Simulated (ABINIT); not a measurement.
# Beyond one shot: NaHO (R3m), part 3 of 3

How far does self-consistency move the gap of NaHO (R3m)?

ABINIT 10.8.3; LDA and many-body steps on it, plane waves. Known limits of the many-body steps: not at the basis limit; coarse k mesh.

So far. Step 10 (evGW, cycle 1): Against G0W0 in ABINIT (4×4×4 mesh, 29 bands, screening to 106.1 eV, Godby-Needs plasmon pole), the gap moves by +1.361 eV. Step 13 (evGW, cycle 2): Against the cycle before, the gap moves by +0.146 eV.

### Step 14. Screening, 4×4×4 mesh, 29 bands, screening to 106.1 eV

This step: RPA screening on LDA, plane waves, norm-conserving pseudopotentials.

Input file run.abi:

```
acell 3*1.0 Angstrom
rprim 
  1.905653384186 1.100229494321 2.540512334809
  -1.905653384186 1.100229494321 2.540512334809
  0.000000000000 -2.200458988704 2.540512334782
ntypat 3
znucl 11 1 8
natom 3
typat 1 2 3
xred 
  0.014030000000 0.014030000000 0.014030000000
  0.613306000000 0.613306000000 0.613306000000
  0.485869000000 0.485869000000 0.485869000000
pp_dirpath "pseudos"
pseudos "Na.upf, H.upf, O.upf"
ecut 38
ngkpt 4 4 4
nshiftk 1
shiftk 0 0 0
kptopt 1
chksymbreak 0
istwfk *1
occopt 1
irdwfk 1
optdriver 3
nband 29
ecuteps 3.9
inclvkb 2
awtr 1
symchi 1
gwcalctyp 10
mbpt_sciss 4.953 eV
nqptdm 1
qptdm 
  0 0 0
indata_prefix "in"
outdata_prefix "out"
tmpdata_prefix "tmp"
```

Launch:

```
> OMP_NUM_THREADS=1 mpirun -n 4 abinit run.abi > log
```

Numbers of over 12 decimals in the logs are rounded to 6 here.

The log of the run:

```text
.Version 10.8.3 of ABINIT. v10.8.2 released Aug 2026.

 Symmetries : space group R3 m (#160); Bravais hR (rhombohedral)
[... echo of the input left out ...]
== DATASET  1 ==================================================================
-   mpi_nproc: 4, omp_nthreads: 1 (-1 if OMP is not activated)

--- !DatasetInfo
iteration_state: {dtset: 1, }
dimensions: {natom: 3, nkpt: 13, mband: 29, nsppol: 1, nspinor: 1, nspden: 1, mpw: 2428, }
cutoff_energies: {ecut:  38.0, pawecutdg:  -1.0, }
[...]
[... chi0 elements left out ...]
 For q-point:  0.000010 0.000020 0.000030
  dielectric constant =   1.9188
  dielectric constant without local fields =   2.0415

  Average fulfillment of the sum rule on Im[epsilon] for q-point    1 :     30.84  [%]
[... wings left out ...]
== END DATASET(S) ==============================================================
================================================================================

 -outvars: echo values of variables after computation  --------
           etotal      0.0000000000E+00
            nband          29
             nkpt          13
          spgroup         160
 [... the other variables as echoed above ...]

 Calculation completed.
```

Elapsed: 2.4 s, on 4 MPI ranks of Intel Xeon Platinum 8488C (Sapphire Rapids), shared host; peak memory 0.13 GiB; 8.8 s of CPU time.

This step gave:

- ε∞ with local fields, on this mesh, along the program's q direction: 1.919
- the same without local fields: 2.042
- plasma frequency: 26.27 eV
- plane waves in the screening matrix: 77

This screening uses the functional's bands under a rigid shift, the mean opening of the cycle before.

### Step 15. Screening, 4×4×4 mesh, 29 bands, screening to 106.1 eV

This step: RPA screening on LDA from quasiparticle energies, plane waves, norm-conserving pseudopotentials.

run.abi: that of step 14 with these lines changed.

```diff
@@ -30,7 +30,18 @@
 symchi 1
+irdqps 1
 gwcalctyp 10
-mbpt_sciss 4.953 eV
-nqptdm 1
+nqptdm 12
 qptdm 
-  0 0 0
+  0.2500000000 0.0000000000 0.0000000000
+  0.5000000000 0.0000000000 0.0000000000
+  0.2500000000 0.2500000000 0.0000000000
+  0.5000000000 0.2500000000 0.0000000000
+  -0.2500000000 0.2500000000 0.0000000000
+  0.5000000000 0.5000000000 0.0000000000
+  0.2500000000 0.2500000000 0.2500000000
+  0.5000000000 0.2500000000 0.2500000000
+  -0.2500000000 0.2500000000 0.2500000000
+  0.5000000000 0.5000000000 0.2500000000
+  -0.2500000000 0.5000000000 0.2500000000
+  0.5000000000 0.5000000000 0.5000000000
 indata_prefix "in"
```

Input file mrgscr.stdin:

```
2
merged
q0_SCR
out_SCR
1
```

Launch:

```
> OMP_NUM_THREADS=1 mpirun -n 4 abinit run.abi > log; mrgscr < mrgscr.stdin
```

The log of the run:

```text
.Version 10.8.3 of ABINIT. v10.8.2 released Aug 2026.

 Symmetries : space group R3 m (#160); Bravais hR (rhombohedral)
[... echo of the input left out ...]
== DATASET  1 ==================================================================
-   mpi_nproc: 4, omp_nthreads: 1 (-1 if OMP is not activated)

--- !DatasetInfo
iteration_state: {dtset: 1, }
dimensions: {natom: 3, nkpt: 13, mband: 29, nsppol: 1, nspinor: 1, nspden: 1, mpw: 2428, }
cutoff_energies: {ecut:  38.0, pawecutdg:  -1.0, }
[...]
q-point number  1        q = ( 0.250000, 0.000000, 0.000000) [r.l.u.]
--------------------------------------------------------------------------------
[... chi0 elements left out ...]
  Average fulfillment of the sum rule on Im[epsilon] for q-point    2 :     53.00  [%]

--------------------------------------------------------------------------------
  q-point number  2        q = ( 0.500000, 0.000000, 0.000000) [r.l.u.]
--------------------------------------------------------------------------------
[... chi0 elements left out ...]
  Average fulfillment of the sum rule on Im[epsilon] for q-point    3 :     44.46  [%]

 [... 10 further q-points ...]
```

The job ended after 6.8 s (4 MPI ranks; peak memory 0.44 GiB; 26 s of CPU time).

This step gave:

```
plasma frequency                    : 26.27 eV
plane waves in the screening matrix : 77
```

This screening reads the quasiparticle levels of the cycle before.

### Step 16. evGW, cycle 3

This step: evGW on LDA, plane waves, norm-conserving pseudopotentials.

run.abi: that of step 15 with these lines changed.

```diff
@@ -24,12 +24,10 @@
 irdwfk 1
-optdriver 3
+optdriver 4
 nband 29
-ecuteps 3.9
-inclvkb 2
-awtr 1
-symchi 1
-irdqps 1
 gwcalctyp 10
-nqptdm 12
-qptdm 
+ecutsigx 38
+symsigma 1
+nkptgw 13
+kptgw 
+  0.0000000000 0.0000000000 0.0000000000
   0.2500000000 0.0000000000 0.0000000000
@@ -46,2 +44,20 @@
   0.5000000000 0.5000000000 0.5000000000
+bdgw 
+  1 12
+  1 12
+  1 12
+  1 12
+  1 12
+  1 12
+  1 12
+  1 12
+  1 12
+  1 12
+  1 12
+  1 12
+  1 12
+ecuteps 3.9
+irdscr 1
+ppmodel 1
+irdqps 1
 indata_prefix "in"
```

Launch:

```
> OMP_NUM_THREADS=1 mpirun -n 4 abinit run.abi > log
```

The log of the run:

```text
.Version 10.8.3 of ABINIT. v10.8.2 released Aug 2026.

 Symmetries : space group R3 m (#160); Bravais hR (rhombohedral)
[... echo of the input left out ...]
== DATASET  1 ==================================================================
-   mpi_nproc: 4, omp_nthreads: 1 (-1 if OMP is not activated)

--- !DatasetInfo
iteration_state: {dtset: 1, }
dimensions: {natom: 3, nkpt: 13, mband: 29, nsppol: 1, nspinor: 1, nspden: 1, mpw: 2428, }
cutoff_energies: {ecut:  38.0, pawecutdg:  -1.0, }
[...]
.  kptgw no:  3; Maximum DeltaE = (  -3.150  -0.513) for band index:  1
[...]
.  kptgw no: 12; Maximum DeltaE = (  -3.510  -0.036) for band index:  1
.  kptgw no: 13; Maximum DeltaE = (  -0.060  -0.082) for band index:  1

== END DATASET(S) ==============================================================
================================================================================

 -outvars: echo values of variables after computation  --------
           etotal      0.0000000000E+00
            nband          29
             nkpt          13
          spgroup         160
 [... the other variables as echoed above ...]

 Calculation completed.
```

The job ended after 25 s (4 MPI ranks; peak memory 0.85 GiB; 1.7 min of CPU time).

Numbers from this step:

```
quasiparticle gap on the mesh                         : 7.509 eV
gap of the density functional on the mesh             : 3.075 eV
k of the valence top                                  : 0, 0, 0
k of the conduction bottom                            : 0, 0, 0
least direct quasiparticle gap on the computed points : 7.509 eV
```

Against the cycle before, the gap moves by +0.021 eV.

### Step 17. Screening, 4×4×4 mesh, 29 bands, screening to 106.1 eV

This step: RPA screening on LDA, plane waves, norm-conserving pseudopotentials.

Input file run.abi:

```
acell 3*1.0 Angstrom
rprim 
  1.905653384186 1.100229494321 2.540512334809
  -1.905653384186 1.100229494321 2.540512334809
  0.000000000000 -2.200458988704 2.540512334782
ntypat 3
znucl 11 1 8
natom 3
typat 1 2 3
xred 
  0.014030000000 0.014030000000 0.014030000000
  0.613306000000 0.613306000000 0.613306000000
  0.485869000000 0.485869000000 0.485869000000
pp_dirpath "pseudos"
pseudos "Na.upf, H.upf, O.upf"
ecut 38
ngkpt 4 4 4
nshiftk 1
shiftk 0 0 0
kptopt 1
chksymbreak 0
istwfk *1
occopt 1
irdwfk 1
optdriver 3
nband 29
ecuteps 3.9
inclvkb 2
awtr 1
symchi 1
gwcalctyp 10
mbpt_sciss 4.976 eV
nqptdm 1
qptdm 
  0 0 0
indata_prefix "in"
outdata_prefix "out"
tmpdata_prefix "tmp"
```

The log of the run:

```text
.Version 10.8.3 of ABINIT. v10.8.2 released Aug 2026.

 Symmetries : space group R3 m (#160); Bravais hR (rhombohedral)
[... echo of the input left out ...]
== DATASET  1 ==================================================================
-   mpi_nproc: 4, omp_nthreads: 1 (-1 if OMP is not activated)

--- !DatasetInfo
iteration_state: {dtset: 1, }
dimensions: {natom: 3, nkpt: 13, mband: 29, nsppol: 1, nspinor: 1, nspden: 1, mpw: 2428, }
cutoff_energies: {ecut:  38.0, pawecutdg:  -1.0, }
[...]
[... chi0 elements left out ...]
 For q-point:  0.000010 0.000020 0.000030
  dielectric constant =   1.9176
  dielectric constant without local fields =   2.0400

  Average fulfillment of the sum rule on Im[epsilon] for q-point    1 :     30.86  [%]
[... wings left out ...]
== END DATASET(S) ==============================================================
================================================================================

 -outvars: echo values of variables after computation  --------
           etotal      0.0000000000E+00
            nband          29
             nkpt          13
          spgroup         160
 [... the other variables as echoed above ...]

 Calculation completed.
```

Wall time 2.4 s (4 MPI ranks); peak memory 0.13 GiB; 8.8 s of CPU time.

Numbers from this step:

- ε∞ with local fields, on this mesh, along the program's q direction: 1.918
- the same without local fields: 2.04
- plasma frequency: 26.27 eV
- plane waves in the screening matrix: 77

This screening uses the functional's bands under a rigid shift, the mean opening of the cycle before.

### Step 18. Screening, 4×4×4 mesh, 29 bands, screening to 106.1 eV

This step: RPA screening on LDA from quasiparticle energies, plane waves, norm-conserving pseudopotentials.

run.abi: that of step 17 with these lines changed.

```diff
@@ -30,7 +30,18 @@
 symchi 1
+irdqps 1
 gwcalctyp 10
-mbpt_sciss 4.976 eV
-nqptdm 1
+nqptdm 12
 qptdm 
-  0 0 0
+  0.2500000000 0.0000000000 0.0000000000
+  0.5000000000 0.0000000000 0.0000000000
+  0.2500000000 0.2500000000 0.0000000000
+  0.5000000000 0.2500000000 0.0000000000
+  -0.2500000000 0.2500000000 0.0000000000
+  0.5000000000 0.5000000000 0.0000000000
+  0.2500000000 0.2500000000 0.2500000000
+  0.5000000000 0.2500000000 0.2500000000
+  -0.2500000000 0.2500000000 0.2500000000
+  0.5000000000 0.5000000000 0.2500000000
+  -0.2500000000 0.5000000000 0.2500000000
+  0.5000000000 0.5000000000 0.5000000000
 indata_prefix "in"
```

mrgscr.stdin is that of step 15.

Launch:

```
> OMP_NUM_THREADS=1 mpirun -n 4 abinit run.abi > log; mrgscr < mrgscr.stdin
```

The log of the run:

```text
.Version 10.8.3 of ABINIT. v10.8.2 released Aug 2026.

 Symmetries : space group R3 m (#160); Bravais hR (rhombohedral)
[... echo of the input left out ...]
== DATASET  1 ==================================================================
-   mpi_nproc: 4, omp_nthreads: 1 (-1 if OMP is not activated)

--- !DatasetInfo
iteration_state: {dtset: 1, }
dimensions: {natom: 3, nkpt: 13, mband: 29, nsppol: 1, nspinor: 1, nspden: 1, mpw: 2428, }
cutoff_energies: {ecut:  38.0, pawecutdg:  -1.0, }
[...]
q-point number  1        q = ( 0.250000, 0.000000, 0.000000) [r.l.u.]
--------------------------------------------------------------------------------
[... chi0 elements left out ...]
  Average fulfillment of the sum rule on Im[epsilon] for q-point    2 :     53.03  [%]

--------------------------------------------------------------------------------
  q-point number  2        q = ( 0.500000, 0.000000, 0.000000) [r.l.u.]
--------------------------------------------------------------------------------
[... chi0 elements left out ...]
  Average fulfillment of the sum rule on Im[epsilon] for q-point    3 :     44.47  [%]

 [... 10 further q-points ...]
```

It took 6.7 s on 4 MPI ranks; peak memory 0.44 GiB.

Numbers from this step:

```yaml
plasma_frequency: 26.27 eV
plane_waves_in_the_screening_matrix: 77
```

This screening reads the quasiparticle levels of the cycle before.

### Step 19. evGW, cycle 4

This step: evGW on LDA, plane waves, norm-conserving pseudopotentials.

run.abi: that of step 18 with these lines changed.

```diff
@@ -24,12 +24,10 @@
 irdwfk 1
-optdriver 3
+optdriver 4
 nband 29
-ecuteps 3.9
-inclvkb 2
-awtr 1
-symchi 1
-irdqps 1
 gwcalctyp 10
-nqptdm 12
-qptdm 
+ecutsigx 38
+symsigma 1
+nkptgw 13
+kptgw 
+  0.0000000000 0.0000000000 0.0000000000
   0.2500000000 0.0000000000 0.0000000000
@@ -46,2 +44,20 @@
   0.5000000000 0.5000000000 0.5000000000
+bdgw 
+  1 12
+  1 12
+  1 12
+  1 12
+  1 12
+  1 12
+  1 12
+  1 12
+  1 12
+  1 12
+  1 12
+  1 12
+  1 12
+ecuteps 3.9
+irdscr 1
+ppmodel 1
+irdqps 1
 indata_prefix "in"
```

Launch:

```
> OMP_NUM_THREADS=1 mpirun -n 4 abinit run.abi > log
```

The log of the run:

```text
.Version 10.8.3 of ABINIT. v10.8.2 released Aug 2026.

 Symmetries : space group R3 m (#160); Bravais hR (rhombohedral)
[... echo of the input left out ...]
== DATASET  1 ==================================================================
-   mpi_nproc: 4, omp_nthreads: 1 (-1 if OMP is not activated)

--- !DatasetInfo
iteration_state: {dtset: 1, }
dimensions: {natom: 3, nkpt: 13, mband: 29, nsppol: 1, nspinor: 1, nspden: 1, mpw: 2428, }
cutoff_energies: {ecut:  38.0, pawecutdg:  -1.0, }
[...]
.  kptgw no:  3; Maximum DeltaE = (   3.035   0.082) for band index:  1
[...]
.  kptgw no: 12; Maximum DeltaE = (  -0.471  -0.157) for band index:  1
.  kptgw no: 13; Maximum DeltaE = (   0.233   0.031) for band index:  1

== END DATASET(S) ==============================================================
================================================================================

 -outvars: echo values of variables after computation  --------
           etotal      0.0000000000E+00
            nband          29
             nkpt          13
          spgroup         160
 [... the other variables as echoed above ...]

 Calculation completed.
```

It took 25 s on 4 MPI ranks; peak memory 0.85 GiB.

Numbers from this step:

```
quasiparticle gap on the mesh                         : 7.513 eV
gap of the density functional on the mesh             : 3.075 eV
k of the valence top                                  : 0, 0, 0
k of the conduction bottom                            : 0, 0, 0
least direct quasiparticle gap on the computed points : 7.513 eV
```

Against the cycle before, the gap moves by +0.004 eV.

### Step 20. The runs together

Times are wall times on 4 MPI ranks of Intel Xeon Platinum 8488C (Sapphire Rapids), shared host, good to a factor of about two. A run's time includes the screening step that it read.

| run | mesh | bands | screening cutoff (eV) | DFT gap (eV) | gap on the mesh (eV) | direct (eV) | ε∞ used | time |
| --- | --- | --- | --- | --- | --- | --- | --- | --- |
| G0W0 | 4×4×4 | 29 | 106.1 | 3.075 | 5.981 | 5.981 | 2.35 | 9.5 s |
| evGW0, cycle 1 | 4×4×4 | 29 | 106.1 | 3.075 | 6.571 | 6.571 | 2.35 | 32 s |
| evGW0, cycle 2 | 4×4×4 | 29 | 106.1 | 3.075 | 6.464 | 6.464 | 2.35 | 33 s |
| evGW0, cycle 3 | 4×4×4 | 29 | 106.1 | 3.075 | 6.459 | 6.459 | 2.35 | 33 s |
| evGW, cycle 1 | 4×4×4 | 29 | 106.1 | 3.075 | 7.342 | 7.342 | 1.99 | 34 s |
| evGW, cycle 2 | 4×4×4 | 29 | 106.1 | 3.075 | 7.488 | 7.488 | 1.93 | 35 s |
| evGW, cycle 3 | 4×4×4 | 29 | 106.1 | 3.075 | 7.509 | 7.509 | 1.92 | 34 s |
| evGW, cycle 4 | 4×4×4 | 29 | 106.1 | 3.075 | 7.513 | 7.513 | 1.92 | 34 s |

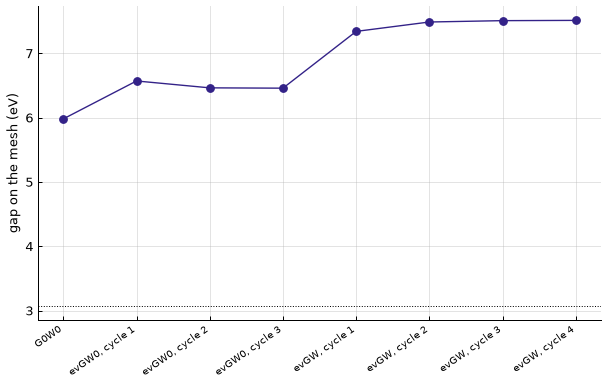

The gap through the cycles; the dotted line is the starting gap.

### Step 21. Summary of results

* G0W0: 5.981 eV
* evGW0, cycle 1: 6.571 eV
* evGW0, cycle 2: 6.464 eV
* evGW0, cycle 3: 6.459 eV
* evGW, cycle 1: 7.342 eV
* evGW, cycle 2: 7.488 eV
* evGW, cycle 3: 7.509 eV
* evGW, cycle 4: 7.513 eV
* known limits: not at the basis limit; coarse k mesh

In words: Only the bands that the input lists are updated; the others, empty or deep, keep the functional's energies or take a rigid shift. The evGW loop starts from the last levels of evGW0, so its cycles and time come on top of those. evGW0 ends at 6.46 eV, +0.48 eV from G0W0, after 3 cycles that took 76 s beside the first screening; the last moved the gap by 0.005 eV. evGW ends at 7.51 eV, +1.53 eV from G0W0, after 4 cycles that took 2.3 min beside the first screening; the last moved the gap by 0.004 eV. The first cycle of evGW0 takes the full correction, without the factor Z, so it overshoots the one-shot value. Bands and cutoff are finite, so the gap is not at the basis limit. The miss can reach some tenths of an eV and take either sign; the mesh is an error of its own. The 4×4×4 mesh is coarse for this cell, which bears on the long-range parts of exchange and screening. In the updated screening the q = 0 part is built from Kohn-Sham bands under a rigid shift, the other q from the quasiparticle levels.

[Paths, hosts, dates, memory and timing lines, banners, echoed tables and standing remarks are left out of the program output.]

[Logs are printed without paths, hosts, clocks, repeated set-up lines and the standing remarks that a program may print on its own settings, such as how far it seeks lower states.]

[Runs of the session that timed out or met a known fault of the program may be left out.]

[Hosts, paths, dates, database ids (printed as entryN), source tags and the programs' standing remarks are cut or masked in the printed files.]

[G0W0 gaps are taken among the corrected bands and points alone; a level outside them can change the order at an edge.]

[Where the unnamed code stands beside ABINIT at settings called matched, ABINIT's density can come from a denser mesh and the files from another edition; pairs whose starting gaps differed by over 0.03 eV were left out, so agreement reads better than it is.]
